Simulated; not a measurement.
# Ni2Ge: states over the whole Brillouin zone

Is Ni2Ge a metal, and what do its states look like over the zone? Levels and slopes are computed on a dense mesh; the geometry is as given.

Computed with an electronic-structure code (DFT PBE, scalar-relativistic, plane waves, PAW; levels and slopes on a dense k mesh at the converged density, unless a step's input says otherwise).

## (1) The starting structure

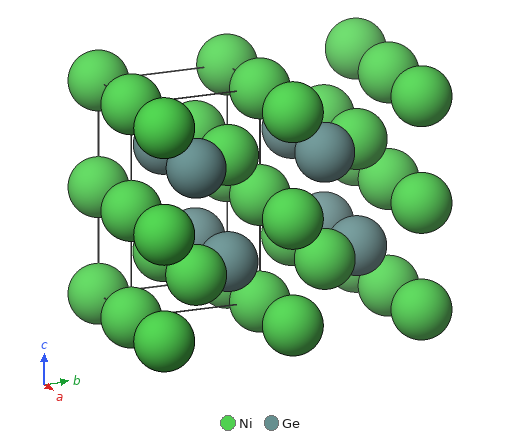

The starting structure, seen slightly off an axis (nickel green, germanium teal). 2×2×1 cells are drawn. Atoms on the faces are drawn again on the opposite ones.

Coordinates:

```cif
data_structure
_symmetry_space_group_name_H-M 'P 1'
_symmetry_Int_Tables_number 1
_cell_length_a 3.9798
_cell_length_b 3.9798
_cell_length_c 5.0239
_cell_angle_alpha 90.000
_cell_angle_beta 90.000
_cell_angle_gamma 120.000
_cell_volume 68.91
loop_
_atom_site_label
_atom_site_type_symbol
_atom_site_fract_x
_atom_site_fract_y
_atom_site_fract_z
_atom_site_occupancy
Ni1 Ni 0.66667 0.33333 0.25000 1
Ni2 Ni 0.33333 0.66667 0.75000 1
Ni3 Ni 0.00000 0.00000 0.00000 1
Ni4 Ni 0.00000 0.00000 0.50000 1
Ge1 Ge 0.66667 0.33333 0.75000 1
Ge2 Ge 0.33333 0.66667 0.25000 1
```

The structure comes from the Materials Project (structure only) and is not relaxed.

## (2) The run

Input file input.yaml:

```yaml
crystal:
  lattice:
    - [3.97981028, 0.0, 0.0]
    - [-1.98990514, 3.4466168, 0.0]
    - [0.0, 0.0, 5.02387811]
  atoms:
    - { symbol: Ni, position: [0.66666667, 0.33333333, 0.25] }
    - { symbol: Ni, position: [0.33333333, 0.66666667, 0.75] }
    - { symbol: Ni, position: [0.0, 0.0, 0.0] }
    - { symbol: Ni, position: [0.0, 0.0, 0.5] }
    - { symbol: Ge, position: [0.66666667, 0.33333333, 0.75] }
    - { symbol: Ge, position: [0.33333333, 0.66666667, 0.25] }
basis:
  ecutwfc: 420
kpoints:
  mp_grid: { grid: [12, 12, 8] }
hamiltonian:
  xc: pbe
scf:
  occupations: { method: gaussian, width: 0.05 }
output:
  forces: true
  eigenvalues: true
  eigenstates:
    nscf_kmesh: { grid: [30, 30, 20] }
    top_band: c6
    de_dk: true
    localisation: true
  stress: true
checkpoint:
  write: ck
  compress: false
  write_wavefunctions: false
  write_every: 100000
```

Started as:

```sh
$ dft run input.yaml --threads 2 --pin off --max-ram 5120MiB --backend cpu --events-out ev --progress --plain --runs-dir out
```

The program printed (excerpt; [...] marks lines left out):

```text
Warning: RAYON_NUM_THREADS=2 ignored (pool sized by the plan → 2); use --threads N
[...]
Pseudopotentials: kind: paw
Pseudopotential: Ni, paw, valence charge 18, recommended cutoff 420 eV (normal), Ni.paw
Pseudopotential: Ge, paw, valence charge 14, recommended cutoff 420 eV (normal), Ge.paw
Functional definition: PBE
[...]
Crystal: 6 atoms, lattice volume = 68.912 Å³
Basis set: ecut = 420 eV, 1397 PW (Γ), exchange–correlation on 54×54×72 points (8 copies of the dense FFT grid, shifted against one another)
Bands: 60, of which v1, the nominal top of the filled ones, is band 50 counted from 1 (49 counted from 0)
Symmetry: 24 space group operations
Space group: P63/mmc (ITA 194), of the structure as read, at distance tolerance 4.1e-5 Å
k-points: 95 of 1152
[...]
SCF iter   1: F=—  HF=-31950.404123 eV  |F-HF|=—  |Δ(HF+E_count)|=         —  Δρ=1.14e-2  dr2=6.30e-2  ethr=1.77e-3  ⟨swp⟩=5.9  Hψ=17970  notcnv=0  defer=105
[...]
SCF iter  11: F=-31950.401164 eV  HF=-31950.401164 eV  |F-HF|=2.18e-11  |Δ(HF+E_count)|=  3.64e-12  Δρ=9.66e-8  dr2=4.94e-12  ethr=1.00e-12  ⟨swp⟩=8.6  Hψ=29510  notcnv=0
[...]
NSCF: frozen V_eff on 1001 k-points
SCF converged after 11 iterations
Free energy (F): -31950.401164 eV
[...]
E sigma→0 (E₀):  -31950.398581 eV
Entropy (-TS):   -0.005167 eV (-0.861 meV/atom)
Fermi energy:    18.286817 eV
[...]
--- Forces (eV/Å), atoms counted from 1 ---
  atom   1  Ni     0.00000000     0.00000000     0.00000000
  atom   2  Ni     0.00000000    -0.00000000     0.00000000
  atom   3  Ni     0.00000000    -0.00000000     0.00000000
  atom   4  Ni     0.00000000     0.00000000    -0.00000000
  atom   5  Ge     0.00000000     0.00000000     0.00000000
  atom   6  Ge     0.00000000    -0.00000000     0.00000000
[...]
--- Stress (GPa, compression-positive) ---
        7.655725       0.000000       0.000000
        0.000000       7.655725       0.000000
        0.000000       0.000000       7.212625
  P = ⅓ Tr σ = 7.5080 GPa (75.080 kbar)
--- Band table (eV; the first three rows and the last of 95) ---
[...]
--- Fermi surface from the table of eigenstates, both spin states counted (twice the sheets' area in a run without spin) ---
  How far the three rows differ hints at the mesh's error and does not bound it.
  reading                E - E_F (eV)   area (Å⁻²)  resistivity times mean free path along x, y, z (Ω·m²), under one mean free path over the surface
  by tetrahedra               -0.0116       36.418  7.3635e-16  7.3635e-16  1.1660e-15
  by the states' slopes       -0.0142       36.996  7.2526e-16  7.2526e-16  1.1458e-15
  on every second point       -0.0084       35.480  7.4773e-16  7.4773e-16  1.2392e-15
```

Run time: 51 s. Hardware: 2 threads of Intel Xeon 6975P-C (Granite Rapids), shared host; peak memory 1.7 GiB.

## (3) Levels on the dense mesh

Levels at named points, in eV from the Fermi level, on the 30×30×20 mesh:

```csv
band,Γ,A,K,H,M,L,lowest,highest
47,-0.58,-1.12,-1.44,-1.11,-1.19,-1.18,-1.44,-0.58
48,-0.58,-1.12,-1.08,-1.11,-1.15,-1.18,-1.25,-0.58
49,0.15,1.42,-1.08,-1.08,-0.97,-0.83,-1.11,1.42
50,2.16,1.42,-0.51,-1.08,-0.63,-0.83,-1.08,2.32
51,2.73,3.25,0.50,-0.21,-0.50,0.91,-0.54,3.25
52,2.73,3.25,0.50,-0.21,0.69,0.91,-0.21,3.25
```

## (4) The Fermi surface

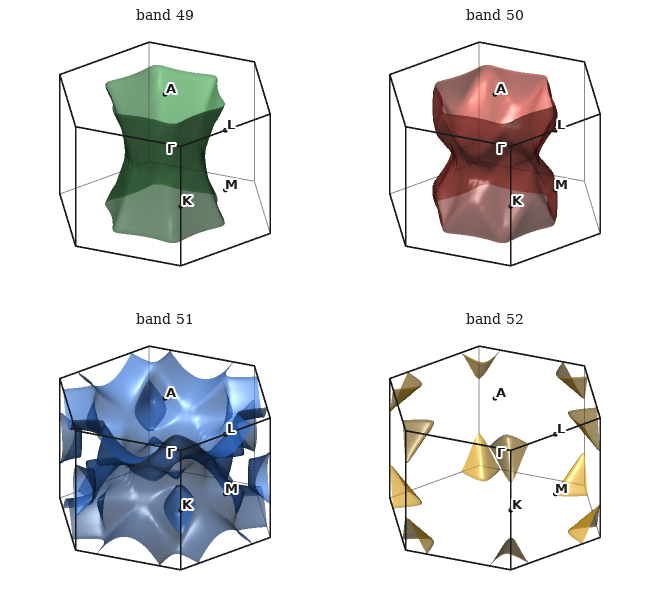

The Fermi surface. Each panel holds one band.

Band 49: one open hole tube parallel to Γ–A; mean Fermi speed 5.7 × 10⁵ m/s.
Band 50: one open hole tube parallel to Γ–A.
Band 51: two hole pockets centred at K (each 1.0 % of the zone) and a multiply connected open sheet, with filled and empty regions both running through the repeated zones in all directions (the band is filled at H and M and empty at Γ, A, K and L) (the connections change within 0.03 eV of this level, so parts may join or part at narrow necks); mean Fermi speed 3.4 × 10⁵ m/s; weight almost wholly on Ni.
Band 52: two electron pockets centred at H (each 1.4 % of the zone); mean Fermi speed 3.4 × 10⁵ m/s.

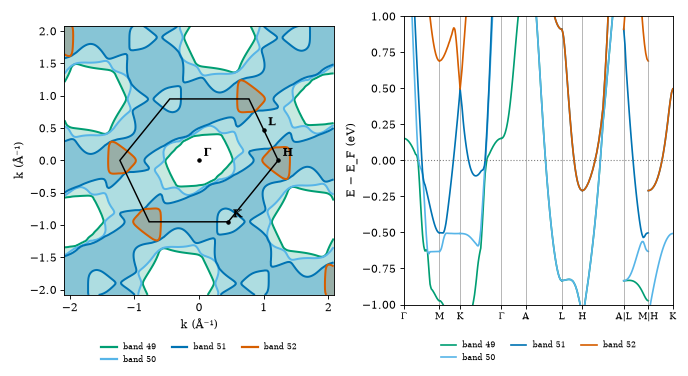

Ni2Ge in space group P6_3/mmc: cut through the Fermi surface in the plane through Γ, H and L, filled states shaded, and the bands that cross the Fermi level.

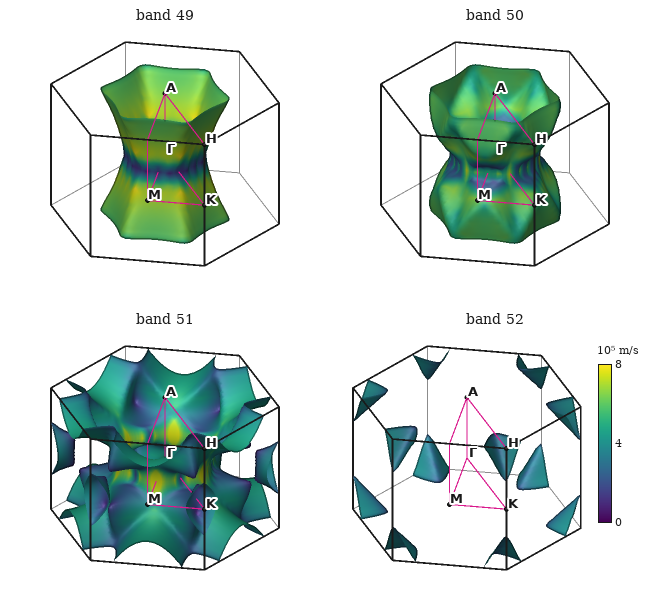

Fermi surface of Ni2Ge (space group P6_3/mmc, No. 194), coloured by the Fermi speed.

**How fast are the electrons on each sheet?**

Band 49: 1.6 to 7.4 × 10⁵ m/s over most of the sheet, 5.7 × 10⁵ m/s on average over states. Band 50: 1.8 to 6.6 × 10⁵ m/s over most of the sheet, 5.0 × 10⁵ m/s on average over states. Band 51: 1.8 to 7.3 × 10⁵ m/s over most of the sheet, 3.4 × 10⁵ m/s on average over states. Band 52: 2.5 to 4.0 × 10⁵ m/s over most of the sheet, 3.4 × 10⁵ m/s on average over states.

**Which of these bands adds most to the density of states at the Fermi level?**

Band 51, with 2.1 of 3.8 states/eV per cell.

In a rigid-band picture, lowering the level by 0.25 eV removes 1.1 electrons a cell and raising it adds 0.78; the density of states goes from 3.3 through 3.8 to 2.5 states/eV.

## (5) What came out

| quantity | value |
| --- | --- |
| bands with resolved sheets at the Fermi level | 4 |
| density of states at the Fermi level | 3.8 states/eV per cell |
| intraband plasma frequencies, principal values in rising order | 4.0, 5.7 and 5.7 eV |

**Reading.** Four bands cross the Fermi level with sheets large enough to resolve; this is a three-dimensional metal. Band 51 adds most to the density of states (2.1 states/eV), with a mean Fermi speed of 3.4 × 10⁵ m/s. A magnetic state wasn't tried and may lie lower. The final runs have no spin polarisation, so no magnetic state was tried and one may lie lower.
